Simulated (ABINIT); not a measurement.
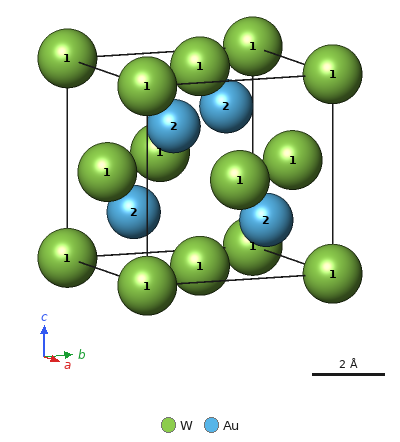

The input geometry (spheres-only view of the cell 4 times as large as that of the calculation, set on its symmetry axes, seen slightly off an axis; atoms are numbered from 1 in the order of the input). An atom can appear more than once, as a periodic image.

WAu: positron calculation (part 1 of 2)

The run: positron calculation of WAu (F-43m, 2 atoms in the cell). Method and program: Kohn-Sham DFT of a periodic cell, PBE, JTH PAW PBE v2.0, no spin polarisation (ABINIT 10.8.3).

The structure was made by swapping elements on the sites of another compound; it need not be a known phase. The geometry was changed: volume scaled by 1.08.

**Output**
```
.Version 10.8.3 of ABINIT
 DATASET    1 : space group F-4 3 m (#216); Bravais cF (face-center cubic)
================================================================================
 Values of the parameters that define the memory need for DATASET  1.
     intxc =       0    ionmov =       0      iscf =      17    lmnmax =      18
     lnmax =       6     mgfft =      30  mpssoang =       3    mqgrid =    3001
     natom =       2  nloc_mem =       2    nspden =       1   nspinor =       1
    nsppol =       1      nsym =      24    n1xccc =       1    ntypat =       2
    occopt =       3   xclevel =       2
       mpw =         935          nfft =       27000          nkpt =          16
 PAW method is used; the additional fine FFT grid is defined by:
   mgfftf=        40    nfftf =     64000
================================================================================
================================================================================

 DATASET    2 : space group F-4 3 m (#216); Bravais cF (face-center cubic)
================================================================================
 Values of the parameters that define the memory need for DATASET  2.
     intxc =       0    ionmov =       0      iscf =      17    lmnmax =      18
     lnmax =       6     mgfft =      30  mpssoang =       3    mqgrid =    3001
     natom =       2  nloc_mem =       2    nspden =       1   nspinor =       1
    nsppol =       1      nsym =      24    n1xccc =       1    ntypat =       2
    occopt =       2   xclevel =       2
       mpw =         471          nfft =       27000          nkpt =           1
 PAW method is used; the additional fine FFT grid is defined by:
   mgfftf=        40    nfftf =     64000
================================================================================
================================================================================

--------------------------------------------------------------------------------
------------- Echo of variables that govern the present computation ------------
--------------------------------------------------------------------------------
 -outvars: echo values of preprocessed input variables --------
            acell      1.0000000000E+00  1.0000000000E+00  1.0000000000E+00 Bohr
              amu      1.83850000E+02  1.96966540E+02
          chkprim           0
      chksymtnons           0
             ecut      1.60000000E+01 Hartree
           getden1          0
           getden2          1
              ixc          11
           jdtset        1    2
           kptopt1          1
           kptopt2          0
         kptrlatt        6    0    0      0    6    0      0    0    6
          kptrlen1     4.52084709E+01
          kptrlen2     3.00000000E+01
            natom           2
            nband1         17
            nband2          1
           ndtset           2
            ngfft          30      30      30
          ngfftdg          40      40      40
             nkpt1         16
             nkpt2          1
            nline1          4
            nline2         10
           nnsclo1          0
           nnsclo2          2
            nstep          80
             nsym          24
           ntypat           2
           occopt1          3
           occopt2          2
        optforces1          2
        optforces2          0
        optstress1          1
        optstress2          0
        pawecutdg      3.20000000E+01 Hartree
          pawovlp      3.0000000000E+01
         positron1          0
         positron2          1
           prtden1          1
           prtden2          0
        prtebands           0
           prteig           0
            prtwf           0
            rprim      0.0000000000E+00  5.3278693863E+00  5.3278693863E+00
                       5.3278693863E+00  0.0000000000E+00  5.3278693863E+00
                       5.3278693863E+00  5.3278693863E+00  0.0000000000E+00
           shiftk1     0.00000000E+00  0.00000000E+00  0.00000000E+00
           shiftk2     5.00000000E-01  5.00000000E-01  5.00000000E-01
          spgroup         216
           toldfe1     0.00000000E+00 Hartree
           toldfe2     1.00000000E-07 Hartree
           tolsym      1.00000000E-06
           tolvrs1     1.00000000E-10
           tolvrs2     0.00000000E+00
           tsmear1     7.34986000E-03 Hartree
           tsmear2     1.00000000E-02 Hartree
            typat      1  2
           useylm           1
           xangst      0.0000000000E+00  0.0000000000E+00  0.0000000000E+00
                       4.2290805900E+00  4.2290805900E+00  4.2290805900E+00
            xcart      0.0000000000E+00  0.0000000000E+00  0.0000000000E+00
                       7.9918040795E+00  7.9918040795E+00  7.9918040795E+00
             xred      0.0000000000E+00  0.0000000000E+00  0.0000000000E+00
                       7.5000000000E-01  7.5000000000E-01  7.5000000000E-01
            znucl       74.00000   79.00000

================================================================================

 chkinp: Checking input parameters for consistency, jdtset=   1.

 chkinp: Checking input parameters for consistency, jdtset=   2.

================================================================================
== DATASET  1 ==================================================================

--- !DatasetInfo
iteration_state: {dtset: 1, }
dimensions: {natom: 2, nkpt: 16, mband: 17, nsppol: 1, nspinor: 1, nspden: 1, mpw: 935, }
cutoff_energies: {ecut:  16.0, pawecutdg:  32.0, }
electrons: {nelect:   2.50000000E+01, charge:   0.00000000E+00, occopt:   3.00000000E+00, tsmear:   7.34986000E-03, }
meta: {optdriver: 0, ionmov: 0, optcell: 0, iscf: 17, paral_kgb: 0, }
...

 Exchange-correlation functional for the present dataset will be:
  GGA: Perdew-Burke-Ernzerhof functional - ixc=11
  J.P.Perdew, K.Burke, M.Ernzerhof, PRL 77, 3865 (1996)

 Real(R)+Recip(G) space primitive vectors, cartesian coordinates (Bohr,Bohr^-1):
 R(1)=  0.0000000  5.3278694  5.3278694  G(1)= -0.0938461  0.0938461  0.0938461
 R(2)=  5.3278694  0.0000000  5.3278694  G(2)=  0.0938461 -0.0938461  0.0938461
 R(3)=  5.3278694  5.3278694  0.0000000  G(3)=  0.0938461  0.0938461 -0.0938461
 Unit cell volume ucvol=  3.0247585E+02 bohr^3
 Angles (23,13,12)=  6.00000000E+01  6.00000000E+01  6.00000000E+01 degrees

 Coarse grid specifications (used for wave-functions):

 getcut: wavevector=  0.0000  0.0000  0.0000  ngfft=  30  30  30
         ecut(hartree)=     16.000   => boxcut(ratio)=   2.21365

 getcut : COMMENT -
  Note that boxcut > 2.2 ; recall that boxcut=Gcut(box)/Gcut(sphere) = 2
  is sufficient for exact treatment of convolution.
  Such a large boxcut is a waste : you could raise ecut
  e.g. ecut=   19.601042 Hartrees makes boxcut=2

 Fine grid specifications (used for densities):

 getcut: wavevector=  0.0000  0.0000  0.0000  ngfft=  40  40  40
         ecut(hartree)=     32.000   => boxcut(ratio)=   2.08474

--- Pseudopotential description ------------------------------------------------
- pspini: atom type   1  psp file is ./W.GGA_PBE-JTH.xml
 Pseudopotential format is: paw10
 basis_size (lnmax)=  6 (lmn_size= 18), orbitals=   0   0   1   1   2   2
 Spheres core radius: rc_sph= 2.41188978
 Shapefunction is BESSEL type: shapef(r,l)=aa(1,l)*jl(q(1,l)*r)+aa(2,l)*jl(q(2,l)*r)
 Radius for shape functions =  2.10354610
 Compensation charge density is not taken into account in XC energy/potential

- pspini: atom type   2  psp file is ./Au.GGA_PBE-JTH.xml
 Pseudopotential format is: paw10
 basis_size (lnmax)=  6 (lmn_size= 18), orbitals=   0   0   1   1   2   2
 Spheres core radius: rc_sph= 2.50869560
 Shapefunction is SIN type: shapef(r)=[sin(pi*r/rshp)/(pi*r/rshp)]**2
 Radius for shape functions =  2.26305713
 Compensation charge density is not taken into account in XC energy/potential

   2.05684198E+03                                ecore*ucvol(ha*bohr**3)
--------------------------------------------------------------------------------

================================================================================

--- !BeginCycle
iteration_state: {dtset: 1, }
solver: {iscf: 17, nstep: 80, nline: 4, wfoptalg: 10, }
tolerances: {tolvrs: 1.00E-10, }
...

     iter   Etot(hartree)      deltaE(h)  residm     nres2
 ETOT  1  -100.64153015908    -1.006E+02 9.545E+00 3.279E+01
 ETOT  2  -103.30952195871    -2.668E+00 3.013E-02 4.382E+01
 ETOT  3  -103.03652773583     2.730E-01 2.743E-02 5.297E+00
 ETOT  4  -103.04106247766    -4.535E-03 7.506E-03 6.596E-01
 ETOT  5  -103.04225512015    -1.193E-03 1.792E-03 2.132E-01
 ETOT  6  -103.04274266889    -4.875E-04 1.520E-03 2.989E-02
 ETOT  7  -103.04277022711    -2.756E-05 1.308E-03 1.222E-02
 ETOT  8  -103.04276083955     9.388E-06 5.599E-04 2.572E-03
 ETOT  9  -103.04277274619    -1.191E-05 4.556E-04 9.009E-05
 ETOT 10  -103.04277489978    -2.154E-06 2.298E-04 4.162E-04
 ETOT 11  -103.04277466810     2.317E-07 1.508E-04 2.542E-04
 ETOT 12  -103.04277454959     1.185E-07 5.542E-05 6.241E-05
 ETOT 13  -103.04277447994     6.965E-08 9.802E-05 1.786E-05
 ETOT 14  -103.04277451752    -3.758E-08 2.879E-05 9.731E-06
 ETOT 15  -103.04277451477     2.754E-09 4.816E-05 6.822E-06
 ETOT 16  -103.04277450082     1.394E-08 1.479E-05 1.167E-06
 ETOT 17  -103.04277450146    -6.355E-10 2.265E-05 1.615E-07
 ETOT 18  -103.04277450128     1.777E-10 1.357E-05 4.550E-08
 ETOT 19  -103.04277450098     3.062E-10 1.055E-05 2.573E-09
 ETOT 20  -103.04277450092     5.322E-11 1.253E-05 1.238E-08
 ETOT 21  -103.04277450101    -8.868E-11 9.177E-06 4.034E-10
 ETOT 22  -103.04277450103    -1.965E-11 1.147E-05 1.832E-10
 ETOT 23  -103.04277450102     1.256E-11 8.260E-06 2.712E-11

 At SCF step   23       nres2   =  2.71E-11 < tolvrs=  1.00E-10 =>converged.

 Cartesian components of stress tensor (hartree/bohr^3)
  sigma(1 1)= -5.31699357E-04  sigma(3 2)=  0.00000000E+00
  sigma(2 2)= -5.31699357E-04  sigma(3 1)=  0.00000000E+00
  sigma(3 3)= -5.31699357E-04  sigma(2 1)=  0.00000000E+00

--- !ResultsGS
iteration_state: {dtset: 1, }
comment   : Summary of ground state results
lattice_vectors:
- [  0.0000000,   5.3278694,   5.3278694, ]
- [  5.3278694,   0.0000000,   5.3278694, ]
- [  5.3278694,   5.3278694,   0.0000000, ]
lattice_lengths: [   7.53475,    7.53475,    7.53475, ]
lattice_angles: [ 60.000,  60.000,  60.000, ] # degrees, (23, 13, 12)
lattice_volume:   3.0247585E+02
convergence: {deltae:  1.256E-11, res2:  2.712E-11, residm:  8.260E-06, diffor: null, }
etotal    :  -1.03042775E+02
entropy   :   0.00000000E+00
fermie    :   2.04365104E-01
cartesian_stress_tensor: # hartree/bohr^3
- [ -5.31699357E-04,   0.00000000E+00,   0.00000000E+00, ]
- [  0.00000000E+00,  -5.31699357E-04,   0.00000000E+00, ]
- [  0.00000000E+00,   0.00000000E+00,  -5.31699357E-04, ]
pressure_GPa:   1.5643E+01
xred      :
- [  0.0000E+00,   0.0000E+00,   0.0000E+00,  W]
- [  7.5000E-01,   7.5000E-01,   7.5000E-01, Au]
cartesian_forces: # hartree/bohr
- [ -0.00000000E+00,  -0.00000000E+00,  -0.00000000E+00, ]
- [ -0.00000000E+00,  -0.00000000E+00,  -0.00000000E+00, ]
force_length_stats: {min:   0.00000000E+00, max:   0.00000000E+00, mean:   0.00000000E+00, }
...

 Integrated electronic density in atomic spheres:
 ------------------------------------------------
 Atom  Sphere_radius  Integrated_density
    1        2.41189         11.72326004
    2        2.50870          9.90840064

================================================================================

 ----iterations are completed or convergence reached----

 Mean square residual over all n,k,spin=   55.516E-09; max=  82.604E-07
 reduced coordinates (array xred) for    2 atoms
       0.000000000000      0.000000000000      0.000000000000
       0.750000000000      0.750000000000      0.750000000000
 rms dE/dt=  0.0000E+00; max dE/dt=  0.0000E+00; dE/dt below (all hartree)
    1       0.000000000000      0.000000000000      0.000000000000
    2       0.000000000000      0.000000000000      0.000000000000

 cartesian coordinates (angstrom) at end:
    1      0.00000000000000     0.00000000000000     0.00000000000000
    2      4.22908058997751     4.22908058997751     4.22908058997751

 cartesian forces (hartree/bohr) at end:
    1     -0.00000000000000    -0.00000000000000    -0.00000000000000
    2     -0.00000000000000    -0.00000000000000    -0.00000000000000
 frms,max,avg= 0.0000000E+00 0.0000000E+00   0.000E+00  0.000E+00  0.000E+00 h/b
```

Timing: the ABINIT run behind this (2 atoms in its input) needed 21 s of wall time on one thread of Arm Neoverse V1. Launch command: `abinit run.abi > log 2>&1`. The host was shared with other jobs.
